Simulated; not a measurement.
# Charge state 0 of Mg_i (void) in SiC (P6_3mc), part 2 of 2

Wanted: the geometry of Mg_i (void) at charge 0 in SiC (P6_3mc), and the states that it brings. We take a cell of 108 host atoms with 1 Mg put in.

Plane-wave PAW DFT, r2SCAN; relaxation and single points of a defect supercell.

So far: Set-up; Relaxing the atoms, r2SCAN.

### Step 2. Relaxing the atoms, r2SCAN (continued)

Level of this step: plane-wave PAW DFT, r2SCAN; relaxation of all atoms of a defect supercell; PAW set soft_1.

Relaxation path:

```
step  energy less that of the first step (eV)  largest force component (eV/Å)
   1                                   0.0000                          9.3284
   2                                  -5.9943                          2.6576
   3                                  -7.2081                          0.3925
   4                                  -7.2206                          0.4889
   5                                  -7.2361                          0.0692
   6                                  -7.2387                          0.0160
```

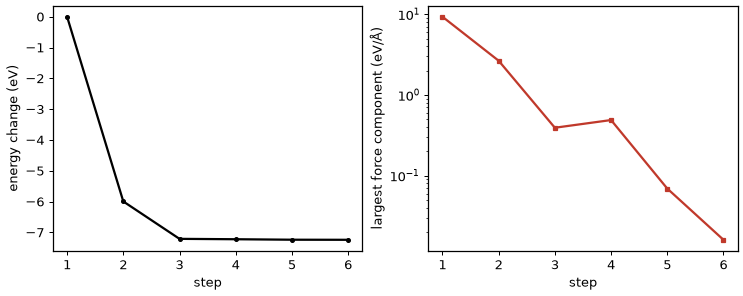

Energy and largest force along the relaxation.

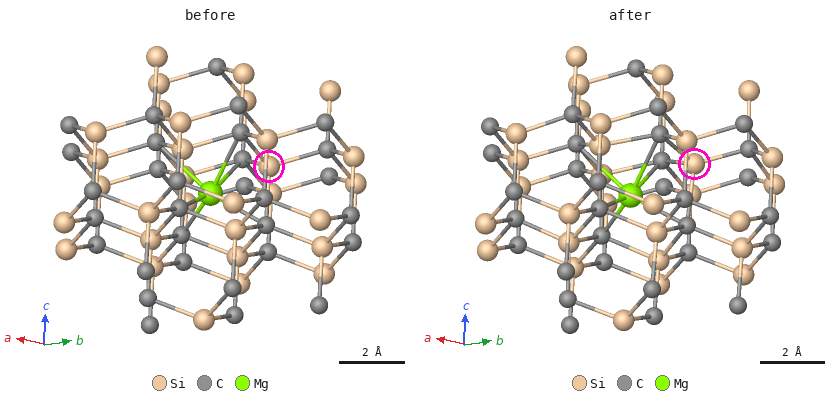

Before and after: the atoms that start within 5 Å of the centre. Si17, which moves most, is ringed if it is among them.

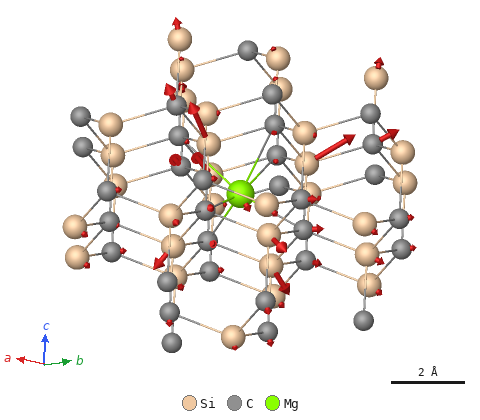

Displacements in the relaxation from the typed sites near the centre, exaggerated, the mean shift taken out; the longest in the cell stands for 0.23 Å.

The atoms that moved most (Å, from the sites as typed, ahead of the random displacement, the mean shift of all atoms taken out):

```
atom      dx      dy      dz  length
Si17  -0.161   0.092   0.127   0.225
 Si5  -0.011  -0.170   0.124   0.211
Si53   0.141   0.092   0.126   0.210
Si74  -0.099  -0.036  -0.083   0.134
Si14  -0.019   0.103  -0.082   0.133
 C95  -0.080   0.043   0.058   0.108
 Si2   0.052  -0.031  -0.083   0.102
C107  -0.007  -0.084   0.058   0.102
```

The largest force component ends at 0.0160 eV/Å, within the tolerance of 0.02 eV/Å. The energy fell by 7.24 eV, counted from the randomly displaced start.

Neighbours of Mg109 at the end:

| atom | distance (Å) |
| --- | --- |
| C56 | 2.021 |
| C8 | 2.021 |
| C20 | 2.026 |
| Si17 | 2.238 |
| Si53 | 2.250 |
| Si5 | 2.251 |
| C23 | 2.377 |
| C83 | 2.379 |
| C11 | 2.397 |

### Step 3. Single point on the relaxed structure

Defect states can disperse in a cell of this size, so the energy is taken again at a 2×2×2 shifted mesh, on the relaxed structure. This run also reports how far each state near the gap is spread, and the spin density at the nuclei.

The sampling is now a 2×2×2 shifted mesh.

q0_M2.point/input.yaml

```yaml
crystal:
  checkpoint: "../q0_M2.relax.run"
  host: checkpoint
basis:
  ecutwfc: 500
  xc_grid: 2
hamiltonian:
  xc: r2scan
  pseudopotentials: { kind: paw, paw: { folder: soft_1 } }
kpoints:
  mp_grid: { grid: [2, 2, 2], shift: [0.5, 0.5, 0.5] }
magnetization:
  spin_polarized: true
  initial_magnetization: 2
  spin_locking: { lock_magnetization: hard }
scf:
  occupations: { method: fermi_dirac, width: 0.01 }
  max_iter: 100
output:
  forces: true
  eigenvalues: true
  charged_corrections:
    epsilon: [7.09, 7.09, 7.35]
    static_epsilon: [10.43, 10.43, 10.95]
    defect_position: [0.111111, 0.222222, 0.437048]
  eigenstates: { localisation: true }
  populations: true
  efg: {}
  band_densities: [{ bands: [v1, v1] }, { bands: [c1, c1] }]
  write_density: true
  write_potential: true
  volumetric_format: npy
checkpoint:
  read: "../q0_M2.relax.run"
  write: "../q0_M2.point.run"
  compress: false
  write_wavefunctions: false
  write_every: 100000
```

The run is started by

```console
> dft run input.yaml --threads 4 --pin off --max-ram 15073MiB --backend cpu --events-out ev --progress --plain --runs-dir out
```

Numbers of over 12 decimals in the logs are rounded to 6 here.

What it wrote:

```text
[...]
crystal.checkpoint: the structure is that of <dir>, a `relax` run, at its step 6: its result, under r2scan at a charge of 0 e; 109 atoms read, 0 with a starting moment; crystal.structure_sha256 for this input is
[...]
Crystal: 109 atoms, lattice volume = 1116.095 Å³
Basis set: ecut = 500 eV, 28399 PW (Γ), exchange–correlation on 144×144×240 points (8 copies of the dense FFT grid, shifted against one another)
Bands: 331, of which v1, the nominal top of the filled ones, is band 221 counted from 1 (220 counted from 0)
Symmetry: 1 space group operations
[...]
k-points: 4 of 8 (time reversal used)
[...]
Stability of the state it starts from, as read at its close in the collinear treatment: not read, because the mixer in use, unlike msr1, does not test its closes by its own steps (another_mixer); its run was given moments
Starting moments: Σ|m| = 2 μB on 109 of 109 sites; this step starts from the density that it was given
[...]
SCF iter  11: F=-50050.607000 eV  HF=-50050.607000 eV  |F-HF|=3.06e-9  |Δ(HF+E_count)|=   8.76e-9  Δρ=5.85e-7 (↑5.85e-7 ↓5.41e-7)  dr2=1.03e-8  dr2_τ=4.24e-11  dr2_m=3.11e-10  M=2.000 μB ∫|m|=2.056 μB  ethr=8.37e-12  ⟨swp⟩=7.0  Hψ=12784  notcnv=0
SCF 1 converged in 11 iterations: F = -50050.607000 eV  dr2 = 1.03e-8
[...]
this state was not tested for a lower state beside it, because the mixer in use, unlike msr1, does not test its closes by its own steps (another_mixer; see scf.mixing.algorithm and scf.lower_state_search)
SCF converged after 11 iterations
Magnetization: 2.0000 μB (222.0000 up, 220.0000 down)
Absolute magnetization: 2.0621 μB (∫|ρ↑−ρ↓|, with the PAW one-centre terms)
[...]
Per-site moments (μB) at R_I (Å): [(0.00245705, 0.775139), (0.00519828, 0.759379), (0.00713031, 0.772862), [... 106 left out ...]
Free energy (F): -50050.607000 eV
[...]
Internal energy: -50050.607000 eV  (E = F + TS)
E sigma→0 (E₀):  -50050.607000 eV
Entropy (-TS):   -0.000000 eV (-0.000 meV/atom)
Fermi energy:    12.181757 (↑ 12.368606, ↓ 10.844426) eV
[...]
--- Forces (eV/Å), atoms counted from 1 ---
  atom   1  Si     0.05154239    -0.02541635     0.07726128
  atom   2  Si     0.00852205    -0.00065871    -0.03625064
  [... 2 atoms left out ...]
  atom   5  Si     0.02799311     0.00704688     0.00469677
  [... 2 atoms left out ...]
  atom   8  C      0.13524118    -0.00613680     0.02168930
  [... 2 atoms left out ...]
  atom  11  C     -0.08163136     0.07899596    -0.02196043
  [... 5 atoms left out ...]
  atom  17  Si     0.07924137    -0.06481100     0.00971076
  [... 2 atoms left out ...]
  atom  20  C      0.16891337    -0.11338920    -0.01875855
  [... 2 atoms left out ...]
  atom  23  C     -0.02656666     0.05824242     0.01619644
  [... 29 atoms left out ...]
  atom  53  Si    -0.00869852    -0.05081912    -0.00509083
  [... 2 atoms left out ...]
  atom  56  C      0.07571075    -0.11002421     0.01967716
  [... 26 atoms left out ...]
  atom  83  C     -0.03962513     0.04366123     0.02555371
  [... 25 atoms left out ...]
  atom 109  Mg     0.02288237    -0.02596675    -0.05469433
  max |Σ_I F_I| component: 4.79e-2 eV/Å
--- PAW observables at the nuclei: V_zz in 10²¹ V/m², potentials from the cell's mean, atoms counted from 1 ---
  [... 8 lines on atoms farther from the defect left out ...]
  atom   5  Si V_zz =    -5.520335   η = 0.3431   by run symmetry: allowed
            electrostatic potential = -1361.134611 V   contact ρ = 12851.432655 e/Å³   contact ρ_s (e/Å³): all electrons +0.135925, valence +0.130916
  [... 4 lines on atoms farther from the defect left out ...]
  atom   8  C  V_zz =    -0.896127   η = 0.6145   by run symmetry: allowed
[...]
atom  11  C  V_zz =    +0.604745   η = 0.9347   by run symmetry: allowed
[...]
atom  17  Si V_zz =    -5.779834   η = 0.2650   by run symmetry: allowed
[...]
atom  20  C  V_zz =    -0.887894   η = 0.5744   by run symmetry: allowed
[...]
atom  23  C  V_zz =    +0.571660   η = 0.6887   by run symmetry: allowed
[...]
atom  53  Si V_zz =    -5.561887   η = 0.3364   by run symmetry: allowed
[...]
atom  56  C  V_zz =    -0.891914   η = 0.6184   by run symmetry: allowed
[...]
atom  83  C  V_zz =    +0.572241   η = 0.6857   by run symmetry: allowed
[...]
atom 109  Mg V_zz =    +1.320725   η = 0.0555   by run symmetry: allowed
[...]
--- Band table (eV; the first three rows and the last of 8) ---
[...]
[... further k-points left out ...]
--- Löwdin populations: 109 sites ---
  site symbol       q [e]    m [muB]
     0     Si      2.9338     0.0118
     1     Si      3.0268     0.0247
  [... 2 atoms left out ...]
     4     Si      3.0894     0.0524
  [... 2 atoms left out ...]
     7      C      5.0591     0.0089
  [... 2 atoms left out ...]
    10      C      4.9987     0.0146
  [... 5 atoms left out ...]
    16     Si      3.0860     0.0454
  [... 2 atoms left out ...]
    19      C      5.0575     0.0097
  [... 2 atoms left out ...]
    22      C      5.0003     0.0117
  [... 29 atoms left out ...]
    52     Si      3.0897     0.0527
  [... 2 atoms left out ...]
    55      C      5.0590     0.0090
  [... 26 atoms left out ...]
    82      C      5.0000     0.0118
  [... 25 atoms left out ...]
   108     Mg      8.2763     0.0069
  spilling = 0.010771 (of n_electrons = 442.000000)
--- Band densities, each state counted as filled ---
  window                                       electrons  max residual (eV)  cut levels
  bands: [v1, v1]                    1.000000 + 1.000000             1.4e-4           0
  bands: [c1, c1]                    1.000000 + 1.000000             1.3e-4           0
```

It took 10 min on 4 threads of Arm Neoverse V1, shared host; peak memory 9.2 GiB; 37 min of CPU time.

The column dr2 measures how far the density is from self-consistency, as an energy; F and HF (Harris–Foulkes) agree once it is small.

Under r2SCAN at a 2×2×2 shifted mesh the largest force component on this structure is 0.17 eV/Å, so it isn't at rest in these settings.

From eigenstates.tsv, first k-point; energies on the run's zero. The participation number counts the atoms that a state is spread over, of 109; bands count from 0.

| spin | band | energy (eV) | occupation | participation | largest share on | share |
| --- | --- | --- | --- | --- | --- | --- |
| down | 214 | 8.843 | 1.00 | 57.3 | C96 | 0.03 |
| down | 215 | 8.883 | 1.00 | 69.2 | C70 | 0.03 |
| down | 216 | 9.056 | 1.00 | 77.0 | C55 | 0.02 |
| down | 217 | 9.071 | 1.00 | 76.2 | C43 | 0.02 |
| down | 218 | 9.189 | 1.00 | 66.3 | C7 | 0.03 |
| down | 219 | 9.309 | 1.00 | 72.3 | C60 | 0.02 |
| down | 220 | 12.313 | 0.00 | 86.1 | Si53 | 0.02 |
| down | 221 | 12.342 | 0.00 | 98.0 | Si17 | 0.02 |
| down | 222 | 12.600 | 0.00 | 88.0 | Si4 | 0.02 |
| down | 223 | 12.640 | 0.00 | 94.7 | Si17 | 0.02 |
| down | 224 | 12.941 | 0.00 | 101.8 | Si14 | 0.01 |
| up | 216 | 9.041 | 1.00 | 76.7 | C55 | 0.02 |
| up | 217 | 9.056 | 1.00 | 75.8 | C43 | 0.02 |
| up | 218 | 9.174 | 1.00 | 65.9 | C7 | 0.03 |
| up | 219 | 9.296 | 1.00 | 71.9 | C60 | 0.02 |
| up | 220 | 12.184 | 1.00 | 74.0 | Si53 | 0.03 |
| up | 221 | 12.233 | 1.00 | 93.4 | Si17 | 0.02 |
| up | 222 | 12.504 | 0.00 | 81.7 | Si4 | 0.02 |
| up | 223 | 12.542 | 0.00 | 90.2 | Si16 | 0.02 |
| up | 224 | 12.851 | 0.00 | 100.0 | Si17 | 0.02 |
| up | 225 | 13.290 | 0.00 | 95.2 | Si53 | 0.02 |
| up | 226 | 13.449 | 0.00 | 90.8 | Si14 | 0.02 |

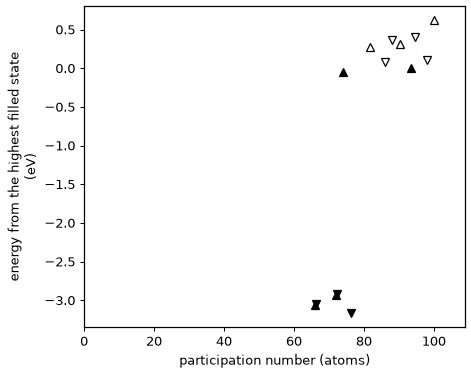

States next to the filling edge at the first k-point: energy against spread. Filled marks are occupied, open marks empty; triangles up and down are the spins.

Under r2SCAN at the first k-point of a 2×2×2 shifted mesh, the highest filled state is spin up, spread over 93 of 109 atoms, and the lowest empty one, 0.08 eV above it, is spin down, spread over 86 of 109 atoms.

Valence electrons by atom (Löwdin), nearest atoms first, with the excess over far atoms of the same element, which can also hold differences between inequivalent host sites (the log counts sites from 0):

```csv
atom,distance from the centre (Å),electrons,excess
Mg109,0.04,8.276,-
C56,2.03,5.059,0.079
C8,2.03,5.059,0.079
C20,2.06,5.057,0.077
Si53,2.22,3.090,0.144
Si5,2.23,3.089,0.144
Si17,2.24,3.086,0.141
C11,2.36,4.999,0.018
```

The atoms' spheres hold 0.39 of the 2 μB, none over 0.01 μB.

Contact couplings A = (2/3) μ0 ge μB gN μN ρs / (2S h), for each element's most abundant magnetic isotope:

```
atom  isotope  distance from the centre (Å)  contact spin density (e/Å³)  A (MHz)
 C11      13C                          2.36                        0.273     22.7
 C71      13C                          4.96                        0.237     19.8
 C83      13C                          2.36                        0.231     19.2
C107      13C                          3.99                        0.230     19.2
 C23      13C                          2.36                        0.230     19.2
 C59      13C                          3.99                        0.230     19.1
 C95      13C                          4.00                        0.225     18.8
 C47      13C                          4.95                        0.217     18.1
 C35      13C                          4.96                        0.217     18.1
 C93      13C                          6.75                        0.198     16.5
```

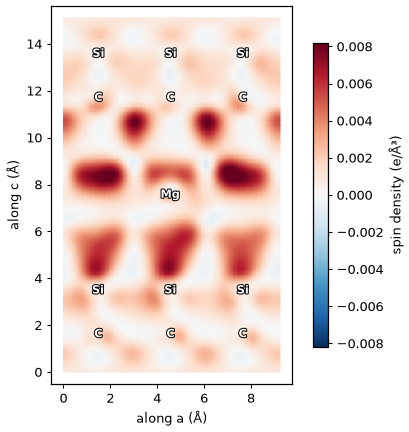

Spin density in the ac plane at fractional y = 0.222, through the centre, with atoms of Si and C and Mg within 0.45 Å of it.

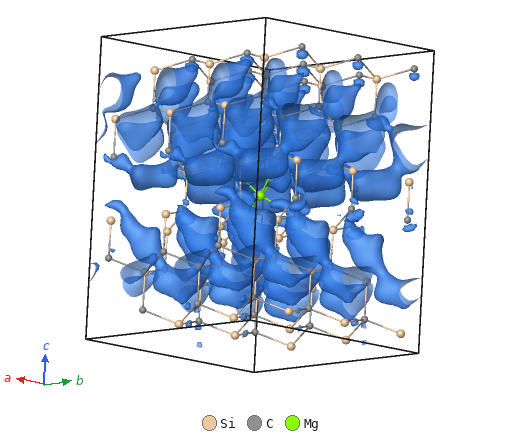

Surface of spin density = 0.0034 e/Å³, which holds about 50 % of the integral of its size.

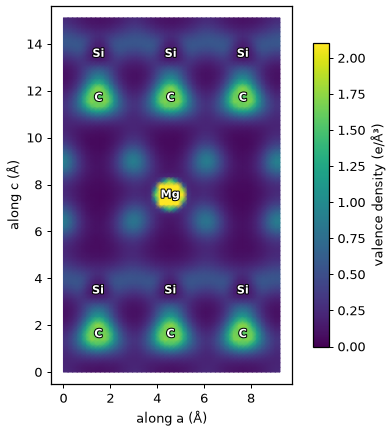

Valence density in the ac plane at fractional y = 0.222, through the centre, with atoms of Si and C and Mg within 0.45 Å of it. It is the smooth field of the valence electrons, not physical close to the nuclei.

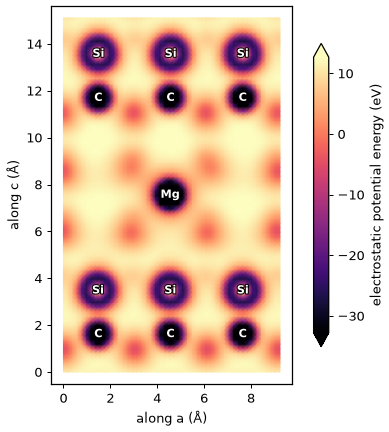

Electrostatic potential energy in the ac plane at fractional y = 0.222, through the centre, with atoms of Si and C and Mg within 0.45 Å of it. With pseudopotentials it is smooth inside the atoms' cores, unlike the true potential.

From the caveats of place-levels on the r2SCAN run of this state at a 2×2×2 shifted mesh, each cut to its opening words:

- charge 0 (2 μB): its alignment with the host at atomic sites is doubtful: the mean over the far sites moves by -0.1619 eV from their farther parts to their nearer, more than [...]
- charge 0 (2 μB): its sublattices stand up to 0.0243 Å off the host's, which by the two runs' forces adds about +0.04 eV to its energy against the host's, and moves the band [...]
- charge 0 (2 μB): its displacements don't fall off away from the defect: farther atoms stand 0.012 Å off the host's places
- charge 0 (2 μB): its moments are held at its close (magnetization.spin_locking), by a field of 0.052 eV a Bohr magneton, and its energy and levels are of the state that this [...]
- charge 0 (2 μB): flagged: stability check not made

### Step 4. Outcome

| Property | Result |
| --- | --- |
| charge | 0 |
| total moment | 2.00 μB, locked in the input |
| energy over the lowest state of this charge, uncorrected | 0.04 eV |
| energy gained in the first finished relaxation of this state as set up | 7.24 eV, from the start as set up |
| largest displacement from the places given at the start | 0.23 Å |
| neighbours of Mg109 | C 2.02, C 2.02, C 2.03, Si 2.24, Si 2.25, Si 2.25 Å |
| highest filled state at the first k-point | spin up, spread over 93 of 109 atoms |
| lowest empty state at the first k-point | 0.08 eV above it, spin down, spread over 86 of 109 atoms |

**Reading.** At charge 0 the cell relaxes by 7.24 eV from its start (a figure that depends in part on that start) in its first finished relaxation; after the last one (r2SCAN) atoms stand up to 0.23 Å from the places given at the start; at the first k-point the highest filled state is spread over 93 of 109 atoms and the lowest empty one lies 0.08 eV above it. place-levels (r2SCAN) holds charge 0 at 0 μB (lowest) and 2 μB (0.04 eV over the lowest), and puts (+1/0) at 2.43 eV above the valence top, with a gap of 2.37 eV. Another run of this charge, with another spin or start, lies 0.04 eV lower under r2SCAN at a 2×2×2 shifted mesh, a margin that sampling or further relaxation can turn. The energy fell by 7.239 eV from the randomly displaced start; against the sites as typed, Si17 ends farthest off, by 0.23 Å, once the mean shift is taken out. Under r2SCAN the spin or a carrier reads as spread out; as far as it is, those hyperfine couplings shrink as the cell grows and aren't those of a centre alone. Keep in mind: r2SCAN makes the gap too small and tends to spread out bound carriers; force components of up to 0.17 eV/Å remain in a run at the final settings.

[Logs are printed without paths, hosts, clocks, repeated set-up lines and the standing remarks that a program may print on its own settings, such as how far it seeks lower states.]

[Hosts, paths, dates, database ids (printed as entryN), source tags and the programs' standing remarks are cut or masked in the printed files.]

[A defect's name tells the site on which it was built; relaxed atoms can leave that site.]

[For some hosts the program warned that the k-mesh of the response run may be too coarse for force constants and the static dielectric constant; such warnings are not shown here.]
